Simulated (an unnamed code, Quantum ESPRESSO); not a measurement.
# Lattice dynamics of GaP (F-43m) in two programs, part 2 of 4

Wanted: phonon bands, density of states and zone-centre response of GaP (F-43m).

Quantum ESPRESSO 7.5; DFT LDA, scalar-relativistic, plane waves, JTH PAW pseudopotentials.

So far, gap on the k-mesh (eV): step 2 (a first look) 1.49; step 3 (relaxing the cell and atoms) 1.43. The relaxed cell has a = 5.391 Å (conventional setting).

## Step 5: Linear response on the mesh

Linear response treats each wavevector in the unit cell, with no supercell; the 4×4×4 mesh fixes the range of the force constants to be had.

ph.in reads:

```
phonons
&INPUTPH
  prefix = 'x'
  outdir = './tmp'
  fildyn = 'x.dyn'
  tr2_ph = 1.0d-18
  epsil  = .true.
  ldisp  = .true.
  nq1    = 4
  nq2    = 4
  nq3    = 4
/
```

Run with:

```sh
OMP_NUM_THREADS=1 mpirun -n 4 ph.x -nk 4 -in ph.in > ph.out
```

Numbers of over 12 decimals in the logs are rounded to 6 here.

The program printed:

```text
[banners, grids, parts of the stress and lines that vanish by symmetry left out]
[banner, memory and clock lines left out]
Program PHONON v.7.5

[...]
Exchange-correlation= PW
                           (   1   4   0   0   0   0   0)
[...]
(   8 q-points):
[...]
kinetic-energy cut-off    =      50.0000  Ry
     charge density cut-off    =     250.0000  Ry
     convergence threshold     =      1.0E-18
[...]
Exchange-correlation= PW
                           (   1   4   0   0   0   0   0)
[...]
q = (   0.0000000   0.0000000   0.0000000 )
     25 Sym.Ops. (with q -> -q+G )
     G cutoff =  657.3061  (  17573 G-vectors)     FFT grid: ( 40, 40, 40)
     G cutoff =  525.8449  (  12627 G-vectors)  smooth grid: ( 36, 36, 36)
     number of k points=    29
[...]
Mode symmetry, T_d (-43m)  point group:
[...]
Dielectric constant
[...]
End of electric fields calculation
          Dielectric constant in cartesian axis
          (      11.567059150       0.000000000      -0.000000000 )
          (       0.000000000      11.567059150       0.000000000 )
          (      -0.000000000      -0.000000000      11.567059150 )
          Effective charges (d Force / dE) in cartesian axis without acoustic sum rule applied (asr)
           atom    1  Ga    Mean Z*:        2.04856
      Ex  (        2.04856        0.00000       -0.00000 )
      Ey  (        0.00000        2.04856       -0.00000 )
      Ez  (        0.00000       -0.00000        2.04856 )
           atom    2  P     Mean Z*:       -2.17852
      Ex  (       -2.17852        0.00000       -0.00000 )
      Ey  (        0.00000       -2.17852       -0.00000 )
      Ez  (       -0.00000        0.00000       -2.17852 )
          Effective charges Sum: Mean:       -0.12996
[...]
Effective charges (d Force / dE) in cartesian axis with asr applied:
           atom    1  Ga    Mean Z*:        2.11354
[...]
atom    2  P     Mean Z*:       -2.11354
[...]
Representation #   1 modes #   1   2   3
[...]
End of self-consistent calculation
     Convergence has been achieved
     Representation #   2 modes #   4   5   6
[...]
End of self-consistent calculation
     Convergence has been achieved
[...]
Dielectric constant in cartesian axis
          (      11.567059150       0.000000000      -0.000000000 )
          (       0.000000000      11.567059150       0.000000000 )
          (      -0.000000000      -0.000000000      11.567059150 )
          Effective charges (d Force / dE) in cartesian axis without acoustic sum rule applied (asr)
           atom    1  Ga    Mean Z*:        2.04856
      Ex  (        2.04856        0.00000       -0.00000 )
      Ey  (        0.00000        2.04856       -0.00000 )
      Ez  (        0.00000       -0.00000        2.04856 )
           atom    2  P     Mean Z*:       -2.17852
      Ex  (       -2.17852        0.00000       -0.00000 )
      Ey  (        0.00000       -2.17852       -0.00000 )
      Ez  (       -0.00000        0.00000       -2.17852 )
          Effective charges Sum: Mean:       -0.12996
[...]
Effective charges (d Force / dE) in cartesian axis with asr applied:
           atom    1  Ga    Mean Z*:        2.11354
[...]
atom    2  P     Mean Z*:       -2.11354
[...]
Effective charges (d P / du) in cartesian axis
[...]
q = (    0.000000000   0.000000000   0.000000000 )
[...]
freq (    1) =       0.019652 [THz] =       0.655515 [cm-1]
     freq (    2) =       0.019652 [THz] =       0.655515 [cm-1]
     freq (    3) =       0.019652 [THz] =       0.655515 [cm-1]
     freq (    4) =      10.935018 [THz] =     364.752926 [cm-1]
     freq (    5) =      10.935018 [THz] =     364.752926 [cm-1]
     freq (    6) =      10.935018 [THz] =     364.752926 [cm-1]
[...]
Mode symmetry, T_d (-43m)  point group:
     freq (   1-   3) =          0.7  [cm-1]   --> T_2  G_15 P_4   I+R
     freq (   4-   6) =        364.8  [cm-1]   --> T_2  G_15 P_4   I+R
[...]
Mode symmetry, C_3v (3m)   point group:
[...]
Representation #   1 mode #   1
[...]
End of self-consistent calculation
     Convergence has been achieved
     Representation #   2 mode #   2
[...]
End of self-consistent calculation
     Convergence has been achieved
     Representation #   3 modes #   3   4
[...]
Convergence has been achieved
     Representation #   4 modes #   5   6
[...]
Convergence has been achieved
[...]
q = (   -0.250000000   0.250000000  -0.250000000 )
[...]
freq (    1) =       1.989587 [THz] =      66.365463 [cm-1]
     freq (    2) =       1.989587 [THz] =      66.365463 [cm-1]
     freq (    3) =       4.842828 [THz] =     161.539363 [cm-1]
     freq (    4) =      10.861093 [THz] =     362.287077 [cm-1]
     freq (    5) =      10.861093 [THz] =     362.287077 [cm-1]
     freq (    6) =      11.559912 [THz] =     385.597147 [cm-1]
[...]
Mode symmetry, C_3v (3m)   point group:
     freq (   1-   2) =         66.4  [cm-1]   --> E    L_3
     freq (   3-   3) =        161.5  [cm-1]   --> A_1  L_1
     freq (   4-   5) =        362.3  [cm-1]   --> E    L_3
     freq (   6-   6) =        385.6  [cm-1]   --> A_1  L_1
[...]
Mode symmetry, C_3v (3m)   point group:
[...]
Representation #   1 mode #   1
[...]
Convergence has been achieved
     Representation #   2 mode #   2
[...]
Convergence has been achieved
     Representation #   3 modes #   3   4
[...]
Convergence has been achieved
     Representation #   4 modes #   5   6
[...]
Convergence has been achieved
[...]
q = (    0.500000000  -0.500000000   0.500000000 )
[...]
freq (    1) =       2.364279 [THz] =      78.863862 [cm-1]
     freq (    2) =       2.364279 [THz] =      78.863862 [cm-1]
[...]
Mode symmetry, C_3v (3m)   point group:
     freq (   1-   2) =         78.9  [cm-1]   --> E    L_3
     freq (   3-   3) =        233.3  [cm-1]   --> A_1  L_1
     freq (   4-   5) =        362.7  [cm-1]   --> E    L_3
     freq (   6-   6) =        370.6  [cm-1]   --> A_1  L_1
[...]
Mode symmetry, C_2v (mm2)  point group:
[...]
Convergence has been achieved
[...]
Convergence has been achieved
[...]
Convergence has been achieved
[...]
Convergence has been achieved
[...]
q = (    0.000000000   0.500000000   0.000000000 )
[...]
Mode symmetry, C_2v (mm2)  point group:
     freq (   1-   1) =         89.0  [cm-1]   --> B_1  D_3  S_3
     freq (   2-   2) =         89.0  [cm-1]   --> B_2  D_4  S_4
     freq (   3-   3) =        166.6  [cm-1]   --> A_1  D_1  S_1
     freq (   4-   4) =        360.3  [cm-1]   --> B_1  D_3  S_3
     freq (   5-   5) =        360.3  [cm-1]   --> B_2  D_4  S_4
     freq (   6-   6) =        387.4  [cm-1]   --> A_1  D_1  S_1
[...]
Mode symmetry, C_s (m)     point group:
[...]
q = (    0.750000000  -0.250000000   0.750000000 )
[...]
Mode symmetry, C_s (m)     point group:
     freq (   1-   1) =         98.3  [cm-1]   --> A''
     freq (   2-   2) =        130.4  [cm-1]   --> A'
     freq (   3-   3) =        213.4  [cm-1]   --> A'
     freq (   4-   4) =        344.8  [cm-1]   --> A'
     freq (   5-   5) =        360.4  [cm-1]   --> A''
     freq (   6-   6) =        388.7  [cm-1]   --> A'
[...]
Mode symmetry, C_s (m)     point group:
[...]
q = (    0.500000000   0.000000000   0.500000000 )
[...]
Mode symmetry, C_s (m)     point group:
     freq (   1-   1) =         94.0  [cm-1]   --> A''
     freq (   2-   2) =        130.0  [cm-1]   --> A'
     freq (   3-   3) =        192.6  [cm-1]   --> A'
     freq (   4-   4) =        346.1  [cm-1]   --> A'
     freq (   5-   5) =        358.8  [cm-1]   --> A''
     freq (   6-   6) =        391.9  [cm-1]   --> A'
[...]
Mode symmetry, D_2d (-42m) point group:
[...]
Representation #   3 modes #   3   4
[...]
Convergence has been achieved
     Representation #   4 modes #   5   6
[...]
Convergence has been achieved
[...]
q = (    0.000000000  -1.000000000   0.000000000 )
[...]
freq (    5) =      10.853878 [THz] =     362.046409 [cm-1]
     freq (    6) =      10.999910 [THz] =     366.917508 [cm-1]
[...]
Mode symmetry, D_2d (-42m) point group:
     freq (   1-   2) =        101.3  [cm-1]   --> E    X_5  W_3
     freq (   3-   3) =        251.4  [cm-1]   --> B_2  X_3  W_2
     freq (   4-   5) =        362.0  [cm-1]   --> E    X_5  W_3
     freq (   6-   6) =        366.9  [cm-1]   --> A_1  X_1  W_1
[...]
Mode symmetry, S_4 (-4)    point group:
[...]
Convergence has been achieved
[...]
Convergence has been achieved
[...]
Convergence has been achieved
[...]
Convergence has been achieved
     Representation #   5 mode #   5
[...]
End of self-consistent calculation
     Convergence has been achieved
     Representation #   6 mode #   6
[...]
End of self-consistent calculation
     Convergence has been achieved
[...]
q = (   -0.500000000  -1.000000000   0.000000000 )
[...]
freq (    1) =       3.695725 [THz] =     123.276113 [cm-1]
     freq (    2) =       4.272675 [THz] =     142.521101 [cm-1]
     freq (    3) =       6.490914 [THz] =     216.513594 [cm-1]
     freq (    4) =       9.845430 [THz] =     328.408184 [cm-1]
     freq (    5) =      10.918545 [THz] =     364.203456 [cm-1]
     freq (    6) =      11.790362 [THz] =     393.284145 [cm-1]
[...]
Mode symmetry, S_4 (-4)    point group:
     freq (   1-   1) =        123.3  [cm-1]   --> B    W_3
     freq (   2-   2) =        142.5  [cm-1]   --> E*   W_2
     freq (   3-   3) =        216.5  [cm-1]   --> E    W_4
     freq (   4-   4) =        328.4  [cm-1]   --> A    W_1
     freq (   5-   5) =        364.2  [cm-1]   --> E*   W_2
     freq (   6-   6) =        393.3  [cm-1]   --> B    W_3
```

Numbers from this step:

```yaml
miss_of_the_charge_sum_rule: 0.1300 e
largest_acoustic_frequency_at_the_zone_centre_before_the_sum_rule: 0.66 cm⁻¹
highest_optical_zone_centre_mode_no_lo_to_term: 364.8 cm⁻¹
lowest_optical_zone_centre_mode: 364.8 cm⁻¹
mean_high_frequency_dielectric_constant: 11.57
largest_born_charge_in_size_third_of_the_trace: 2.179 e
lowest_mode_on_the_q_mesh_acoustic_ones_at_the_zone_centre_apart: 66.37 cm⁻¹
```

Frequencies (cm⁻¹) at each irreducible wavevector; negative means imaginary. Frequencies by wavevector:

```tsv
q (fractions)	star	mode 1	mode 2	mode 3	mode 4	mode 5	mode 6
0 0 0	1	0.66	0.66	0.66	364.8	364.8	364.8
0 0 0.25	8	66.37	66.37	161.5	362.3	362.3	385.6
0 0 -0.5	4	78.86	78.86	233.3	362.7	362.7	370.6
0 0.25 0.25	6	89.02	89.02	166.6	360.3	360.3	387.4
0 0.25 -0.5	24	98.29	130.3	213.4	344.8	360.4	388.7
0 0.25 -0.25	12	94.03	130	192.6	346.1	358.8	391.9
0 -0.5 -0.5	3	101.3	101.3	251.4	362.1	362.1	366.9
0.25 -0.5 -0.25	6	123.3	142.5	216.5	328.4	364.2	393.3
```

Born charge (rows field, columns displacement), before the sum rule (e), principal values of the symmetric part by kind of site:

```tsv
atom	atoms with these values	low	middle	high	mean
Ga1	1	2.05	2.05	2.05	2.05
P2	1	-2.18	-2.18	-2.18	-2.18
```

In full for Ga1:

```
2.05 0.00 0.00
0.00 2.05 0.00
0.00 0.00 2.05
```

High-frequency dielectric tensor:

```
11.57  0.00  0.00
 0.00 11.57  0.00
 0.00  0.00 11.57
```

The acoustic modes at Γ come out as far as 0.7 cm⁻¹ from zero, where they should vanish, a small numerical error; the Born charges miss their sum rule by 0.13 e, too much: mesh or cutoff is short for the field response.

## Step 6: Fourier transform to real space

The dynamical matrices of the mesh are Fourier-transformed to force constants in real space, after the long-range dipole part is taken out.

q2r.in reads:

```
&INPUT
  fildyn = 'x.dyn'
  zasr   = 'simple'
  flfrc  = 'x.fc'
/
```

Run with:

```sh
q2r.x < q2r.in > q2r.out
```

The program printed:

```text
[banners, grids, parts of the stress and lines that vanish by symmetry left out]
[banner, memory and clock lines left out]
Program Q2R v.7.5

  reading grid info from file x.dyn0

  reading force constants from file x.dyn1
 macroscopic fields = T
  11.56706   0.00000  -0.00000
   0.00000  11.56706  -0.00000
[...]
na=            1
[...]
na=            2
[...]
0.00000  -2.17852  -0.00000
  -0.00000   0.00000  -2.17852
  alpha Ewald:    2.629224
  nqs=            1
 q=   0.00000000  0.00000000  0.00000000
  reading force constants from file x.dyn2
  alpha Ewald:    2.629224
  nqs=            8
 q=  -0.25000000  0.25000000 -0.25000000
[...]
reading force constants from file x.dyn7
  alpha Ewald:    2.629224
  nqs=            3
[...]
reading force constants from file x.dyn8
  alpha Ewald:    2.629224
  nqs=            6
[...]
q=   0.00000000 -0.50000000 -1.00000000
 q=   0.00000000  0.50000000 -1.00000000

      q-space grid ok, #points =   64

      fft-check success (sum of imaginary terms < 10^-12)
```

## Step 7: Interpolated phonon bands

From the force constants any wavevector is cheap; points of the mesh come back as solved, but for the sum rule and, in polar crystals, the LO-TO term at Γ; the rest is interpolation.

matdyn.in reads:

```
&INPUT
  asr              = 'simple'
  flfrc            = 'x.fc'
  flfrq            = 'x.freq'
  flvec            = 'x.modes'
  q_in_band_form   = .true.
  q_in_cryst_coord = .true.
/
8
  0.0000000   0.0000000   0.0000000  12  ! GAMMA
  0.0000000   0.5000000   0.5000000  12  ! X
  0.0000000   0.6250000   0.3750000   1  ! U
 -0.3750000   0.3750000   0.0000000  12  ! K
  0.0000000   0.0000000   0.0000000  12  ! GAMMA
 -0.0000000   0.5000000  -0.0000000  12  ! L
 -0.2500000   0.5000000   0.2500000  12  ! W
  0.0000000   0.5000000   0.5000000   1  ! X
```

Run with:

```sh
matdyn.x -in matdyn.in > matdyn.out
```

The program printed:

```text
[banner, memory and clock lines left out]
Program MATDYN v.7.5

 mass for atomic type   1 not given; uses mass from file x.fc
 mass for atomic type   2 not given; uses mass from file x.fc
```

Read from the output:

```
lowest frequency on the path : 0 cm⁻¹
```

Matdyn.x, sum rule simple. The phonon branches at the labelled points (cm⁻¹):

```tsv
point	branch 1	branch 2	branch 3	branch 4	branch 5	branch 6
Γ	0	0	0	365	365	394
X	101	101	251	362	362	367
U	106	133	227	336	360	393
jump to K	106	133	227	336	360	393
Γ	0	0	0	365	365	394
L	79	79	233	363	363	371
W	123	142	216	328	364	393
X	101	101	251	362	362	367
```

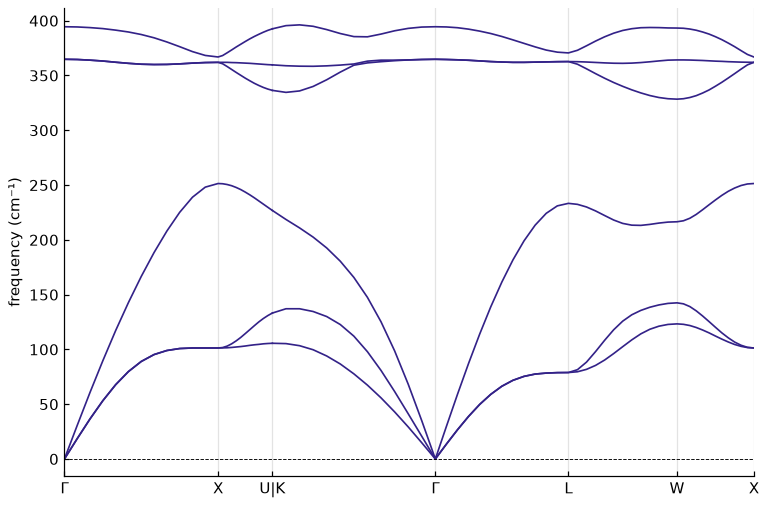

Phonon branches along the path.

All branches are real along the path.

## Step 8: Sums over the zone

Sums over the zone need many more wavevectors than were solved, so the interpolation is sampled on a dense mesh.

matdyn.in reads:

```
&INPUT
  asr    = 'simple'
  flfrc  = 'x.fc'
  dos    = .true.
  fldos  = 'x.dos'
  nk1    = 14
  nk2    = 14
  nk3    = 14
  deltaE = 1.0
/
```

Run with:

```sh
matdyn.x -in matdyn.in > matdyn.out
```

The program printed:

```text
[banner, memory and clock lines left out]
Program MATDYN v.7.5

 mass for atomic type   1 not given; uses mass from file x.fc
 mass for atomic type   2 not given; uses mass from file x.fc
```

This step gave:

```
share of modes beyond 3i cm⁻¹ on the dense interpolated mesh : 0
zero-point energy per atom                                   : 46.91 meV
heat capacity at 300 K                                       : 21.66 J/(mol atoms K)
vibrational entropy at 300 K                                 : 25.79 J/(mol atoms K)
```

The phonon density of states has structure finer than the step of the table below, so its rows give means over 20 cm⁻¹, whole bins alone (the curve runs from 0 to 396 cm⁻¹). Peaks (cm⁻¹: height): total 362.0: 0.458, 386.0: 0.0980; Ga 104.0: 0.0415, 214.0: 0.0384, 362.0: 0.108, 386.0: 0.0175; P 362.0: 0.350, 386.0: 0.0805.

Tetrahedra. Phonon density of states against wavenumber; means over each step; values in 1/cm⁻¹/cell:

```tsv
wavenumber (cm⁻¹)	total	Ga	P
20	2.3e-4	1.6e-4	6.8e-5
40	0.00139	9.8e-4	4.1e-4
60	0.00445	0.00320	0.00125
80	0.0178	0.0132	0.00457
100	0.0388	0.0302	0.00867
120	0.0281	0.0226	0.00547
140	0.0134	0.0110	0.00245
160	0.00294	0.00230	6.4e-4
180	0.00521	0.00428	9.2e-4
200	0.0118	0.0105	0.00133
220	0.0227	0.0216	0.00111
240	0.00323	0.00314	9.3e-5
260	7.0e-6	7.0e-6	0
280	0	0	0
300	0	0	0
320	1.1e-4	1.0e-6	1.1e-4
340	0.0252	0.00191	0.0233
360	0.0790	0.0179	0.0611
380	0.0329	0.00539	0.0275
```

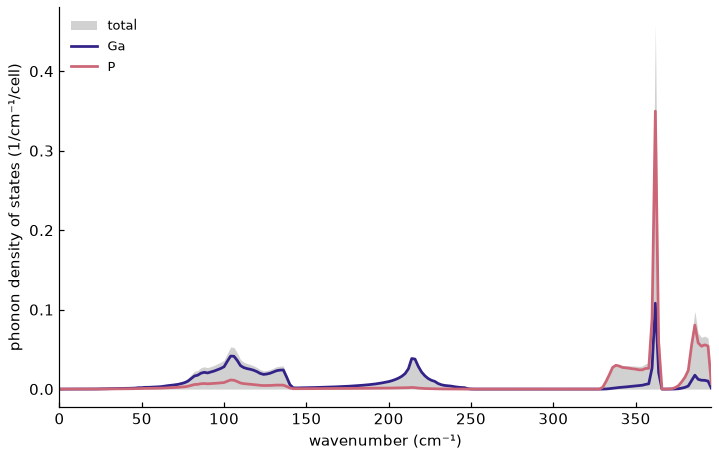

Phonon density of states, plotted against wavenumber.

Harmonic thermodynamic functions per atom, summed over the density of states scaled to three modes an atom; melting is ignored. Thermodynamic functions:

```tsv
T (K)	F_vib (meV/atom)	S (J/mol-atom/K)	C_V (J/mol-atom/K)
0	46.91	0	0
50	46.62	2.106	4.703
100	44.2	7.316	10.82
200	31.16	17.58	18.59
300	8.51	25.79	21.66
400	-21.68	32.23	22.99
500	-57.87	37.44	23.66
600	-98.99	41.79	24.04
700	-144.3	45.51	24.27
800	-193.2	48.76	24.43
900	-245.2	51.65	24.53
1000	-300.1	54.24	24.61
```

At 300 K the heat capacity has reached 87 % of the Dulong-Petit value.

## Step 9: Modes with the sum rule

A rigid shift of the crystal must cost nothing, but grids and finite bases break this; the acoustic sum rule is imposed before the matrix is diagonalised again. With Born charges the intensities follow, and the static dielectric tensor.

dynmat.in reads:

```
&INPUT
  fildyn = 'x.dyn1'
  asr    = 'simple'
  fileig = 'dynmat.eig'
  lperm  = .true.
/
```

Run with:

```sh
dynmat.x -in dynmat.in > dynmat.out
```

The program printed:

```text
[banner, memory and clock lines left out]
Program DYNMAT v.7.5

     Reading Dynamical Matrix from file x.dyn1
     ...Force constants read
     ...epsilon and Z* read
     A direction for q was not specified:TO-LO splitting will be absent

     Polarizability (A^3 units)
     multiply by 0.221124 for Clausius-Mossotti correction
        32.943427    0.000000   -0.000000
         0.000000   32.943427   -0.000000
        -0.000000    0.000000   32.943427

     IR activities are in (D/A)^2/amu units

# mode   [cm-1]    [THz]      IR
    1      0.00    0.0000    0.0000
    2      0.00    0.0000    0.0000
    3      0.00    0.0000    0.0000
    4    364.75   10.9350    4.8054
    5    364.75   10.9350    4.8054
    6    364.75   10.9350    4.8054

Electronic dielectric permittivity tensor (relative, adimensional)
        11.567059    0.000000   -0.000000
         0.000000   11.567059   -0.000000
        -0.000000    0.000000   11.567059

 ... with zone-center polar mode contributions
        13.533432    0.000000    0.000000
         0.000000   13.533432    0.000000
         0.000000    0.000000   13.533432
```

Numbers from this step:

| Property | Result |
| --- | --- |
| mean static dielectric constant | 13.53 |

Unit eigenvectors of the mass-weighted matrix after the sum rule; no LO-TO term. Modes at Γ, with each element's share of the kinetic energy:

```tsv
mode	frequency (cm⁻¹)	symmetry	Ga %	P %
1	0.0	acoustic	69	31
2	0.0	acoustic	69	31
3	0.0	acoustic	69	31
4	364.8	T2	31	69
5	364.8	T2	31	69
6	364.8	T2	31	69
```

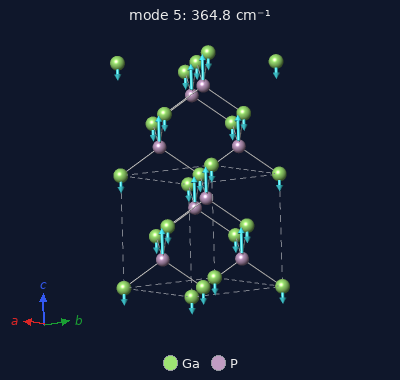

Displacement patterns of mode 5 at Γ; arrows are exaggerated. Bonds to atoms that aren't drawn are left out. 1×1×2 conventional cells are drawn. Some periodic images of atoms are drawn too.

Degenerate modes summed, no LO-TO term. Lines of the infrared spectrum (strongest = 100):

```tsv
position (cm⁻¹)	lines merged	label	IR intensity, relative
365	3	T2	100
```

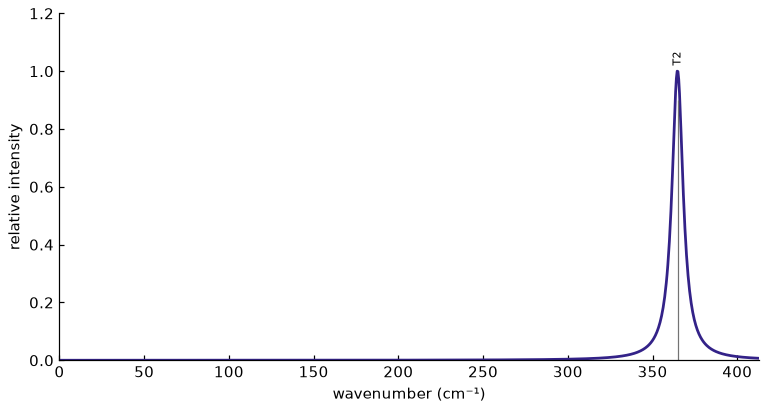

The infrared spectrum, broadened with Lorentzians of width 8 cm⁻¹; bars mark the lines.

Static dielectric tensor (ions relaxed, fixed cell):

```
13.53  0.00  0.00
 0.00 13.53  0.00
 0.00  0.00 13.53
```

The rule moves no optical mode by more than 0.1 cm⁻¹.

## Step 10: Sum rules set otherwise: a sum rule for molecules or wires on a crystal

This rule also removes rotations, which suits molecules and not a crystal; it is tried to see the harm.

dynmat.in reads:

```
&INPUT
  fildyn = 'x.dyn1'
  asr    = 'zero-dim'
  fileig = 'dynmat.eig'
  lperm  = .true.
/
```

Run with:

```sh
dynmat.x -in dynmat.in > dynmat.out
```

The program printed:

```text
[banner, memory and clock lines left out]
Program DYNMAT v.7.5

     Reading Dynamical Matrix from file x.dyn1
     ...Force constants read
     ...epsilon and Z* read
     Acoustic Sum Rule: || Z*(ASR) - Z*(orig)|| =    4.230069E+00
     Acoustic Sum Rule: ||dyn(ASR) - dyn(orig)||=    6.108282E-01
     A direction for q was not specified:TO-LO splitting will be absent

     Polarizability (A^3 units)
     multiply by 0.221124 for Clausius-Mossotti correction
        32.943427    0.000000   -0.000000
         0.000000   32.943427   -0.000000
        -0.000000    0.000000   32.943427

     IR activities are in (D/A)^2/amu units

# mode   [cm-1]    [THz]      IR
    1     -0.00   -0.0000    0.0000
    2     -0.00   -0.0000    0.0000
    3      0.00    0.0000    0.0000
    4      0.00    0.0000    0.0000
    5      0.00    0.0000    0.0000
    6    364.75   10.9350    4.8054

Electronic dielectric permittivity tensor (relative, adimensional)
        11.567059    0.000000   -0.000000
         0.000000   11.567059   -0.000000
        -0.000000    0.000000   11.567059

 ... with zone-center polar mode contributions
        12.222514   -0.655455   -0.655455
        -0.655455   12.222514    0.655455
        -0.655455    0.655455   12.222514
```

The run ended normally, but on settings that are not sound.

The fault: a sum rule for molecules or wires on a crystal; 2 optical modes are projected out to zero frequency, as if they were rotations, and the static dielectric tensor is spoilt.

For a crystal the rule has to be 'simple' or 'crystal'.

Zone-centre frequencies as printed; negative means imaginary. Modes:

```tsv
mode	frequency (cm⁻¹)
1	0
2	0
3	0
4	0
5	0
6	364.8
```

[end of part 2 of 4]

[Host names and launcher messages were left out of these logs when they were recorded.]

[Logs are printed without paths, hosts, clocks, repeated set-up lines and the standing remarks that a program may print on its own settings, such as how far it seeks lower states.]

[Hosts, paths, dates, database ids (printed as entryN), source tags and the programs' standing remarks are cut or masked in the printed files.]
